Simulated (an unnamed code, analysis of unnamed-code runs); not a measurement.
**SiC (P6_3mc): the host for defect calculations**

Before any defect goes in: SiC (P6_3mc) at rest, and how it screens a charge.

Program: the unnamed code. Level of theory: plane-wave PAW DFT, PBE; relaxation of the host's cell and atoms, in the first sound run; inputs show where later runs differ. Results are calculated unless marked as measured.

## Step 1: The starting structure

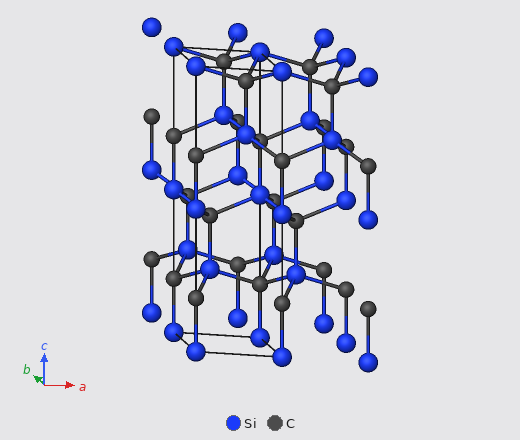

The starting structure, seen slightly off an axis (silicon blue, carbon dark grey). 2×2×1 cells are drawn. Bonds to atoms that aren't drawn are left out. Some periodic images of atoms are drawn too.

## Step 2: Host cell relaxation

Lattice and positions are set free, within the symmetry that the program keeps.

cell/input.yaml reads:

```yaml
crystal:
  lattice:
    - [3.0780679, 0.0, 0.0]
    - [-1.539034, 2.665685, 0.0]
    - [0.0, 0.0, 10.0759466]
  atoms:
    - { symbol: Si, position: [0.0, 0.0, 0.4998397] }
    - { symbol: Si, position: [0.33333333, 0.66666667, 0.2499116] }
    - { symbol: Si, position: [0.66666667, 0.33333333, 0.7499116] }
    - { symbol: Si, position: [0.0, 0.0, 0.9998397] }
    - { symbol: C, position: [0.0, 0.0, 0.1873034] }
    - { symbol: C, position: [0.0, 0.0, 0.6873034] }
    - { symbol: C, position: [0.33333333, 0.66666667, 0.4379453] }
    - { symbol: C, position: [0.66666667, 0.33333333, 0.9379453] }
basis:
  ecutwfc: 420
  xc_grid: 2
hamiltonian:
  xc: pbe
kpoints:
  mp_grid: { grid: [10, 10, 3] }
scf:
  occupations: { method: fixed }
  max_iter: 100
relax:
  f_tol: 0.005
  max_steps: 60
  cell: {}
output:
  forces: true
  stress: true
checkpoint:
  write: "../cell.run"
  compress: false
  write_wavefunctions: false
  write_every: 100000
```

The run is started by

```console
dft run input.yaml --threads 12 --pin off --max-ram 56524MiB --backend cuda --events-out ev --progress --plain --runs-dir out --max-vram 78GiB
```

Numbers of over 12 decimals in the logs are rounded to 6 here.

Output:

```text
Engine: dft, aarch64-unknown-linux-gnu
[...]
Pseudopotential: Si, paw, valence charge 4, recommended cutoff 420 eV (normal), Si.paw
Pseudopotential: C, paw, valence charge 4, recommended cutoff 420 eV (normal), C.paw
Functional definition: PBE
[...]
Crystal: 8 atoms, lattice volume = 82.675 Å³
Basis set: ecut = 420 eV, 1605 PW (Γ), exchange–correlation on 48×48×144 points (8 copies of the dense FFT grid, shifted against one another)
Bands: 24, of which v1, the nominal top of the filled ones, is band 16 counted from 1 (15 counted from 0)
[...]
Space group: P63mc (ITA 186), of the structure as read, at distance tolerance 4.4e-5 Å
k-points: 28 of 300 (time reversal used)
[...]
Functional: x = pbe(κ = 0.804, μ = 0.219515), c = pbe(β = 0.066725)
[...]
SCF 6 converged in 5 iterations: F = -3548.646105 eV  dr2 = 2.13e-11
[...]
relax step   6: F+E_penalty+E_count = -3548.64610540 eV  Δ(F+E_penalty+E_count) = -5.467e-5 eV  max|allowed force component| = 2.617e-4 eV/Å  Δτ_max = 0.0000 Å  P = +0.002 GPa  Ω = 83.982 Å³  stress o [...]
basis re-selected at this cell: Δ(F+E_penalty+E_count) = -5.467e-5 eV, ΔP = +0.001 GPa vs the last step (what re-selecting the basis moved, of the pressure what is left beyond the Pulay correction tha [...]
SCF converged after 5 iterations
Free energy (F): -3548.646105 eV
[...]
Fermi energy:    9.363283 eV
--- Per-component energies (eV) ---
[...]
--- Forces (eV/Å), atoms counted from 1 ---
[...]
--- Stress (GPa, compression-positive) ---
        0.000574      -0.000000      -0.000000
        0.000000       0.000574      -0.000000
       -0.000000      -0.000000       0.005047
  P = ⅓ Tr σ = 0.0021 GPa (0.021 kbar)
--- Band table (eV; the first three rows and the last of 28) ---
[...]
--- Relaxed structure (4 steps of the walk, 4 accepted, 2 SCFs on fresh bases) ---
[...]
```

Elapsed: 2.9 s, on 1 × NVIDIA GB200 with 12 threads of Arm Neoverse V2, shared host; peak memory 1.1 GiB; 4.4 s of CPU time.

Step by step:

| step | energy less that of the first step (eV) | largest force component (eV/Å) | pressure (GPa) | volume (Å³) |
| --- | --- | --- | --- | --- |
| 1 | 0.0000 | 0.0027 | 3.45 | 82.67 |
| 2 | -0.0096 | 0.0018 | 1.57 | 83.37 |
| 3 | -0.0114 | 0.0007 | 0.03 | 83.95 |
| 4 | -0.0138 | 0.0005 | 0.08 | 83.95 |
| 5 | -0.0138 | 0.0003 | 0.00 | 83.98 |
| 6* | -0.0138 | 0.0003 | 0.00 | 83.98 |

Relaxation steps marked * repeat the geometry before them on a plane-wave basis chosen anew for their cell, so energy and pressure can jump there. The log counts 2 steps on a newly chosen plane-wave basis, not all of them marked here; energy and pressure can jump at such steps.

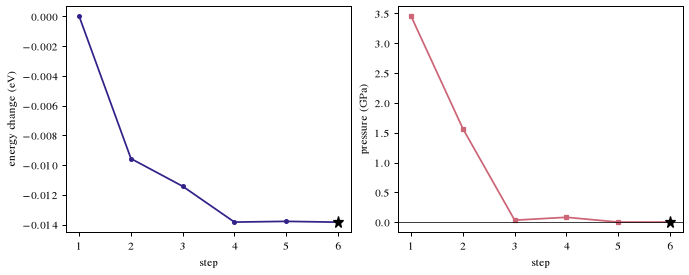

Energy and pressure along the relaxation. Stars mark steps on a basis chosen anew.

| conventional cell, symmetrised | before | after | change |
| --- | --- | --- | --- |
| a (Å) | 3.078 | 3.094 | +0.5 % |
| b (Å) | 3.078 | 3.094 | +0.5 % |
| c (Å) | 10.076 | 10.129 | +0.5 % |
| volume (Å³/atom) | 10.33 | 10.50 | +1.6 % |

This step gave:

| Quantity | Value |
| --- | --- |
| pressure | 0.002065 GPa |

The relaxation ends with a largest force component of 2.6e-4 eV/Å and a pressure of 0.00 GPa.

## Step 3: Dielectric tensors of the host

The response to a uniform electric field gives the electronic dielectric tensor.

This step: plane-wave PAW DFPT, PBE; dielectric tensors, Born charges and zone-centre modes of the host (unnamed code).

eps/input.yaml reads:

```yaml
crystal:
  lattice:
    - [3.094137651, 2.9e-08, 0.0]
    - [-1.5470688506, 2.6796017941, 0.0]
    - [0.0, 0.0, 10.1291987102]
  atoms:
    - { symbol: Si, position: [0.0, 0.0, 0.4998485844] }
    - { symbol: Si, position: [0.3333333333, 0.6666666667, 0.249903809] }
    - { symbol: Si, position: [0.6666666667, 0.3333333333, 0.749903809] }
    - { symbol: Si, position: [0.0, 0.0, 0.9998485844] }
    - { symbol: C, position: [0.0, 0.0, 0.1873033778] }
    - { symbol: C, position: [0.0, 0.0, 0.6873033778] }
    - { symbol: C, position: [0.3333333333, 0.6666666667, 0.4379442288] }
    - { symbol: C, position: [0.6666666667, 0.3333333333, 0.9379442288] }
basis:
  ecutwfc: 420
hamiltonian:
  xc: pbe
kpoints:
  mp_grid: { grid: [9, 9, 3] }
scf:
  occupations: { method: fixed }
  max_iter: 100
phonons:
  method: dfpt
  dielectric: true
  rigid_motions: translations
```

Output:

```text
[...]
Crystal: 8 atoms, lattice volume = 83.982 Å³
Basis set: ecut = 420 eV, 1629 PW (Γ), exchange–correlation on 48×48×144 points (8 copies of the dense FFT grid, shifted against one another)
Bands: 24, of which v1, the nominal top of the filled ones, is band 16 counted from 1 (15 counted from 0)
[...]
k-points: 70 of 243 (irreducible under 2 space group operations, time reversal used)
[...]
SCF iter   1: F=—  HF=-3548.646085 eV  |F-HF|=—  |Δ(HF+E_count)|=         —  Δρ=2.73e-3  dr2=6.76e-3  ethr=1.77e-3  ⟨swp⟩=4.3  Hψ=7747  notcnv=0  defer=397
[...]
SCF iter   2: F=—  HF=-3548.645514 eV  |F-HF|=—  |Δ(HF+E_count)|=   5.71e-4  Δρ=9.79e-4  dr2=4.81e-4  ethr=2.11e-5  ⟨swp⟩=2.4  Hψ=3456  notcnv=0  defer=420
[...]
SCF iter   9: F=-3548.645648 eV  HF=-3548.645648 eV  |F-HF|=4.09e-12  |Δ(HF+E_count)|=  7.79e-10  Δρ=5.91e-8  dr2=1.81e-12  ethr=1.00e-12  ⟨swp⟩=12.9  Hψ=11307  notcnv=0
SCF 1 converged in 9 iterations: F = -3548.645648 eV  dr2 = 1.81e-12
[...]
Bands: 17, of which v1, the nominal top of the filled ones, is band 16 counted from 1 (15 counted from 0)
k-points: 60 of 400 (irreducible under 4 space group operations, time reversal used)
[...]
SCF iter   1: F=—  HF=-3548.631705 eV  |F-HF|=—  |Δ(HF+E_count)|=         —  Δρ=1.91e-4  dr2=8.17e-6  ethr=1.00e-1
[...]
SCF 1 converged in 3 iterations: F = -3548.631712 eV  dr2 = 7.96e-8
[...]
SCF converged after 9 iterations
[...]
```

Wall time 11 s (1 × NVIDIA GB200 with 12 threads); peak memory 2 GiB; 50 s of CPU time.

Electronic dielectric tensor:

```
7.02 0.00 0.00
0.00 7.02 0.00
0.00 0.00 7.32
```

Static dielectric tensor:

```
10.34  0.00  0.00
 0.00 10.34  0.00
 0.00  0.00 11.03
```

The principal values of the electronic dielectric tensor are 7.02, 7.02 and 7.32. The principal values of the static dielectric tensor are 10.34, 10.34 and 11.03.

## Step 4: Primitive cell on a dense mesh

A dense mesh gives the host's converged energy, against which the supercell's sampling is tested.

This step: plane-wave PAW DFT, PBE; single point of the host's primitive cell on a dense mesh (unnamed code).

dense/input.yaml, as its differences from eps/input.yaml of step 3:

```diff
@@ -16,2 +16,3 @@
   ecutwfc: 420
+  xc_grid: 2
 hamiltonian:
@@ -19,9 +20,5 @@
 kpoints:
-  mp_grid: { grid: [9, 9, 3] }
+  mp_grid: { grid: [10, 10, 3] }
 scf:
-  occupations: { method: fixed }
-  max_iter: 100
-phonons:
-  method: dfpt
-  dielectric: true
-  rigid_motions: translations
+  occupations: { method: fermi_dirac, width: 0.01 }
+  max_iter: 80
```

Output:

```text
[...]
Crystal: 8 atoms, lattice volume = 83.982 Å³
Basis set: ecut = 420 eV, 1629 PW (Γ), exchange–correlation on 48×48×144 points (8 copies of the dense FFT grid, shifted against one another)
Bands: 24, of which v1, the nominal top of the filled ones, is band 16 counted from 1 (15 counted from 0)
[...]
k-points: 28 of 300 (time reversal used)
[...]
SCF iter   2: F=—  HF=-3548.645816 eV  |F-HF|=—  |Δ(HF+E_count)|=   6.43e-4  Δρ=7.59e-4  dr2=2.47e-4  ethr=2.19e-5  ⟨swp⟩=2.4  Hψ=1404  notcnv=0  defer=112
[...]
automatic band count: iteration 3 solves 20 bands in place of 24: the levels show a gap, and the empty bands left out lie too high to hold charge; the band table lists the bands solved (type scf.n_ext [...]
[...]
SCF iter   5: F=—  HF=-3548.646105 eV  |F-HF|=—  |Δ(HF+E_count)|=   6.35e-7  Δρ=1.59e-5  dr2=1.54e-7  ethr=1.90e-8  ⟨swp⟩=2.0  Hψ=889  notcnv=0
SCF iter   6: F=-3548.646105 eV  HF=-3548.646105 eV  |F-HF|=9.58e-9  |Δ(HF+E_count)|=   2.27e-7  Δρ=3.39e-6  dr2=5.81e-9  ethr=3.13e-10  ⟨swp⟩=2.0  Hψ=1120  notcnv=0
SCF 1 converged in 6 iterations: F = -3548.646105 eV  dr2 = 5.81e-9
[...]
SCF converged after 6 iterations
Free energy (F): -3548.646105 eV
[...]
Fermi energy:    10.473434 eV
[...]
```

Elapsed: 1.3 s, on 1 × NVIDIA GB200 with 12 threads; peak memory 1.1 GiB.

## Step 5: Self-consistent run

This step: plane-wave PAW DFT, PBE; single point of the defect-free supercell, a test of its k-points (unnamed code).

System of this step: SiC (P6_3mc). The cell holds 256 atoms: 128 Si and 128 C. Its edges and angles: a = 12.377 Å, b = 12.377 Å, c = 20.258 Å, α = 90.0°, β = 90.0°, γ = 120.0°.

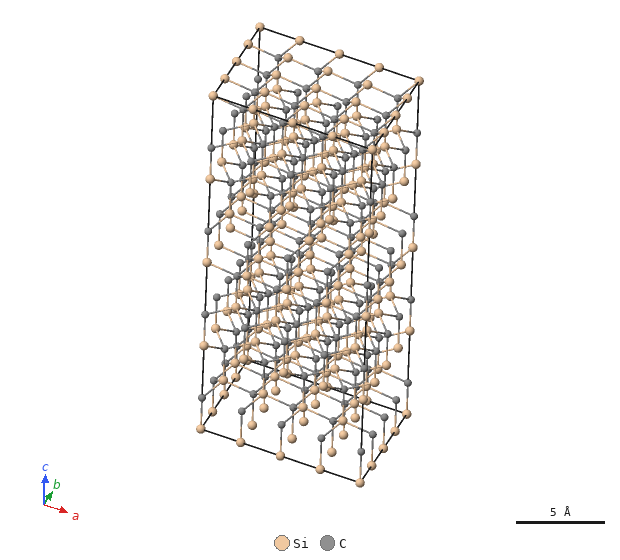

The cell of this step (silicon light orange, carbon grey). Bonds to atoms that aren't drawn are left out. Some periodic images of atoms are drawn too.

pristine.sampling/input.yaml reads:

```yaml
crystal:
  lattice:
    - [12.3765506039, 1.161e-07, 0.0]
    - [-6.1882754025, 10.7184071762, 0.0]
    - [0.0, 0.0, 20.2583974203]
  atoms:
    - { symbol: Si, position: [0.0, 0.0, 0.2499242922] }
    - { symbol: Si, position: [0.0833333333, 0.1666666667, 0.1249519045] }
    - { symbol: Si, position: [0.1666666667, 0.0833333333, 0.3749519045] }
    - { symbol: Si, position: [0.0, 0.0, 0.4999242922] }
    - { symbol: C, position: [0.0, 0.0, 0.0936516889] }
    - { symbol: C, position: [0.0, 0.0, 0.3436516889] }
    - { symbol: C, position: [0.0833333333, 0.1666666667, 0.2189721144] }
    - { symbol: C, position: [0.1666666667, 0.0833333333, 0.4689721144] }
    - { symbol: Si, position: [0.0, 0.0, 0.7499242922] }
    - { symbol: Si, position: [0.0833333333, 0.1666666667, 0.6249519045] }
    - { symbol: Si, position: [0.1666666667, 0.0833333333, 0.8749519045] }
    - { symbol: Si, position: [0.0, 0.0, 0.9999242922] }
    - { symbol: C, position: [0.0, 0.0, 0.5936516889] }
    - { symbol: C, position: [0.0, 0.0, 0.8436516889] }
    - { symbol: C, position: [0.0833333333, 0.1666666667, 0.7189721144] }
    - { symbol: C, position: [0.1666666667, 0.0833333333, 0.9689721144] }
    - { symbol: Si, position: [0.0, 0.25, 0.2499242922] }
    - { symbol: Si, position: [0.0833333333, 0.4166666667, 0.1249519045] }
    - { symbol: Si, position: [0.1666666667, 0.3333333333, 0.3749519045] }
    - { symbol: Si, position: [0.0, 0.25, 0.4999242922] }
    - { symbol: C, position: [0.0, 0.25, 0.0936516889] }
    - { symbol: C, position: [0.0, 0.25, 0.3436516889] }
    - { symbol: C, position: [0.0833333333, 0.4166666667, 0.2189721144] }
    - { symbol: C, position: [0.1666666667, 0.3333333333, 0.4689721144] }
    - { symbol: Si, position: [0.0, 0.25, 0.7499242922] }
    - { symbol: Si, position: [0.0833333333, 0.4166666667, 0.6249519045] }
    - { symbol: Si, position: [0.1666666667, 0.3333333333, 0.8749519045] }
    - { symbol: Si, position: [0.0, 0.25, 0.9999242922] }
    - { symbol: C, position: [0.0, 0.25, 0.5936516889] }
    - { symbol: C, position: [0.0, 0.25, 0.8436516889] }
[... 220 atom lines left out ...]
    - { symbol: Si, position: [0.9166666667, 0.8333333333, 0.8749519045] }
    - { symbol: Si, position: [0.75, 0.75, 0.9999242922] }
    - { symbol: C, position: [0.75, 0.75, 0.5936516889] }
    - { symbol: C, position: [0.75, 0.75, 0.8436516889] }
    - { symbol: C, position: [0.8333333333, 0.9166666667, 0.7189721144] }
    - { symbol: C, position: [0.9166666667, 0.8333333333, 0.9689721144] }
basis:
  ecutwfc: 420
  xc_grid: 2
hamiltonian:
  xc: pbe
kpoints:
  mp_grid: { grid: [1, 1, 1] }
scf:
  occupations: { method: fermi_dirac, width: 0.01 }
  max_iter: 80
```

Output:

```text
[...]
Crystal: 256 atoms, lattice volume = 2687.416 Å³
Basis set: ecut = 420 eV, 52633 PW (Γ), exchange–correlation on 180×180×288 points (8 copies of the dense FFT grid, shifted against one another)
Bands: 768, of which v1, the nominal top of the filled ones, is band 512 counted from 1 (511 counted from 0)
[...]
k-points: 1
[...]
SCF iter   2: F=—  HF=-113548.462342 eV  |F-HF|=—  |Δ(HF+E_count)|=   2.53e-2  Δρ=1.15e-3  dr2=1.62e-2  ethr=5.02e-6  ⟨swp⟩=2.0  Hψ=1310  notcnv=0  defer=250
[...]
SCF iter   5: F=—  HF=-113548.472246 eV  |F-HF|=—  |Δ(HF+E_count)|=   1.46e-5  Δρ=8.82e-6  dr2=2.92e-6  ethr=4.89e-9  ⟨swp⟩=2.0  Hψ=900  notcnv=0  defer=75
SCF iter   6: F=-113548.472247 eV  HF=-113548.472246 eV  |F-HF|=2.87e-8  |Δ(HF+E_count)|=   5.33e-7  Δρ=2.05e-6  dr2=1.11e-7  ethr=9.77e-11  ⟨swp⟩=3.0  Hψ=1551  notcnv=0
SCF 1 converged in 6 iterations: F = -113548.472247 eV  dr2 = 1.11e-7
[...]
SCF converged after 6 iterations
Free energy (F): -113548.472247 eV
[...]
Fermi energy:    10.493429 eV
[...]
```

Wall time 1.9 s (1 × NVIDIA GB200 with 12 threads); peak memory 1.4 GiB; 4.1 s of CPU time.

This step gave:

| Property | Result |
| --- | --- |
| energy over dense mesh | 0.03204 eV/atom |

## Step 6: Defect free supercell relaxed from its symmetric sites

This cell, the one that will hold the defects, is built from the relaxed host. Its coarser k-points can move the atoms a little, so it is relaxed from the symmetric sites, as the reference for the test of stability.

This step: plane-wave PAW DFT, PBE; relaxation of the defect-free supercell from its symmetric sites (unnamed code).

pristine.symmetric/input.yaml, as its differences from pristine.sampling/input.yaml of step 5:

```diff
@@ -53 +53,12 @@
   max_iter: 80
+output:
+  forces: true
+relax:
+  f_tol: 0.01
+  max_steps: 60
+  escape_saddle: false
+checkpoint:
+  write: "../pristine.symmetric.run"
+  compress: false
+  write_wavefunctions: false
+  write_every: 100000
```

Output:

```text
[...]
Crystal: 256 atoms, lattice volume = 2687.416 Å³
Basis set: ecut = 420 eV, 52633 PW (Γ), exchange–correlation on 180×180×288 points (8 copies of the dense FFT grid, shifted against one another)
Bands: 768, of which v1, the nominal top of the filled ones, is band 512 counted from 1 (511 counted from 0)
[...]
k-points: 1
[...]
SCF 1 converged in 6 iterations: F = -113548.472247 eV  dr2 = 1.10e-7
[...]
relax step   1: F+E_penalty+E_count = -113548.47224653 eV  Δ(F+E_penalty+E_count) = +0.000e0 eV  max|allowed force component| = 4.032e-2 eV/Å  Δτ_max = 0.0000 Å  (6 SCF iters, dr2 threshold 2.50e-6 eV [...]
[...]
SCF iter   1: F=—  HF=-113548.474521 eV  |F-HF|=—  |Δ(HF+E_count)|=         —  Δρ=1.59e-4  dr2=6.03e-4  ethr=6.33e-7  ⟨swp⟩=2.0  Hψ=1375  notcnv=0  defer=250
[...]
SCF iter   2: F=—  HF=-113548.474716 eV  |F-HF|=—  |Δ(HF+E_count)|=   1.95e-4  Δρ=7.77e-5  dr2=1.46e-4  ethr=5.89e-8  ⟨swp⟩=1.0  Hψ=884  notcnv=0  defer=250
[...]
SCF 3 converged in 6 iterations: F = -113548.476791 eV  dr2 = 3.39e-10
relax step   3: F+E_penalty+E_count = -113548.47679078 eV  Δ(F+E_penalty+E_count) = -1.828e-3 eV  max|allowed force component| = 1.885e-3 eV/Å  Δτ_max = 0.0007 Å  (6 SCF iters, accepted)
SCF converged after 6 iterations
[...]
```

It took 5.3 s on 1 × NVIDIA GB200 with 12 threads; peak memory 1.4 GiB.

No atom moved by 0.005 Å in the relaxation.

## Step 7: Defect free supercell relaxed from displaced atoms

This step: plane-wave PAW DFT, PBE; relaxation of the defect-free supercell from random displacements, a test of the host's stability (unnamed code).

pristine.rattled/input.yaml, as its differences from pristine.symmetric/input.yaml of step 6:

```diff
@@ -57,6 +57,6 @@
   f_tol: 0.01
-  max_steps: 60
-  escape_saddle: false
+  max_steps: 120
+  random_displacement: { amplitude: 0.08, seed: 8263 }
 checkpoint:
-  write: "../pristine.symmetric.run"
+  write: "../pristine.rattled.run"
   compress: false
```

Output:

```text
[...]
Crystal: 256 atoms, lattice volume = 2687.416 Å³
Basis set: ecut = 420 eV, 52633 PW (Γ), exchange–correlation on 180×180×288 points (8 copies of the dense FFT grid, shifted against one another)
Bands: 768, of which v1, the nominal top of the filled ones, is band 512 counted from 1 (511 counted from 0)
[...]
k-points: 1
[...]
SCF 1 converged in 6 iterations: F = -113529.585972 eV  dr2 = 6.88e-7
[...]
relax step   1: F+E_penalty+E_count = -113529.58597223 eV  Δ(F+E_penalty+E_count) = +0.000e0 eV  max|allowed force component| = 3.648e0 eV/Å  Δτ_max = 0.0000 Å  (6 SCF iters, dr2 threshold 2.50e-6 eV, [...]
[...]
SCF iter   1: F=—  HF=-113549.595538 eV  |F-HF|=—  |Δ(HF+E_count)|=         —  Δρ=1.00e-2  dr2=3.27e0  ethr=1.80e-3  ⟨swp⟩=4.0  Hψ=2185  notcnv=0  defer=250
[...]
SCF iter   6: F=-113548.475036 eV  HF=-113548.475036 eV  |F-HF|=6.39e-7  |Δ(HF+E_count)|=   4.15e-6  Δρ=5.29e-6  dr2=1.35e-6  ethr=2.57e-9  ⟨swp⟩=2.0  Hψ=1602  notcnv=0
[...]
SCF 6 converged in 7 iterations: F = -113548.476796 eV  dr2 = 3.19e-11
relax step   6: F+E_penalty+E_count = -113548.47679569 eV  Δ(F+E_penalty+E_count) = -2.226e-9 eV  max|allowed force component| = 1.527e-3 eV/Å  Δτ_max = 0.0000 Å  (7 SCF iters, accepted)
SCF converged after 7 iterations
[...]
```

It took 8.1 s on 1 × NVIDIA GB200 with 12 threads; peak memory 1.4 GiB.

The steps of the relaxation:

| step | energy less that of the first step (eV) | largest force component (eV/Å) |
| --- | --- | --- |
| 1 | 0.0000 | 3.6484 |
| 2 | -14.2129 | 1.8640 |
| 3 | -18.8891 | 0.0401 |
| 4 | -18.8891 | 0.0401 |
| 5 | -18.8908 | 0.0015 |
| 6 | -18.8908 | 0.0015 |

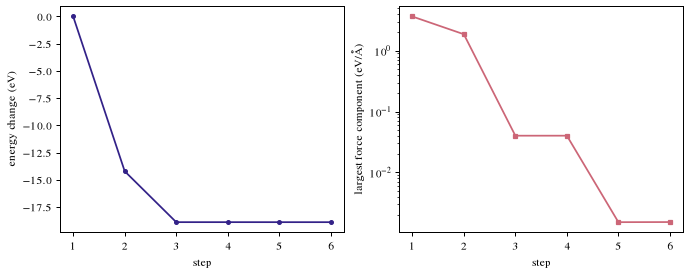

Energy and largest force along the relaxation.

The relaxation ends 74 meV an atom lower than the displaced start, with a largest force component of 0.0015 eV/Å.

## Step 8: What came out

```
primitive cell vectors, lengths                                      : 3.094, 3.094, 10.129 Å
electronic dielectric constant                                       : principal values (7.02, 7.02, 7.32)
static dielectric constant                                           : principal values (10.34, 10.34, 11.03)
gap on the k-mesh of the response run (PBE)                          : 2.33 eV
supercell relaxed in its symmetry less the displaced and relaxed one : 0.000 eV
energy an atom at the zone centre alone less that on the dense mesh  : 0.032 eV
```

**Reading.** Step 7: The energy fell by 18.891 eV from the randomly displaced start; the atoms end within 0.005 Å of the sites as typed, once the mean shift is taken out. The displaced cell ends within 0.01 eV of the symmetric one relaxed in its symmetry, so no lower structure shows in this supercell. The k-mesh can miss the band edges, so this gap is an upper bound at this level. All at zero temperature.

[Logs are printed without paths, hosts, clocks, repeated set-up lines and the standing remarks that a program may print on its own settings, such as how far it seeks lower states.]

[Hosts, paths, dates, database ids (printed as entryN), source tags and the programs' standing remarks are cut or masked in the printed files.]

[Runs of the host that timed out are not shown.]

[For some hosts the program warned that the k-mesh of the response run may be too coarse for force constants and the static dielectric constant; such warnings are not always shown.]
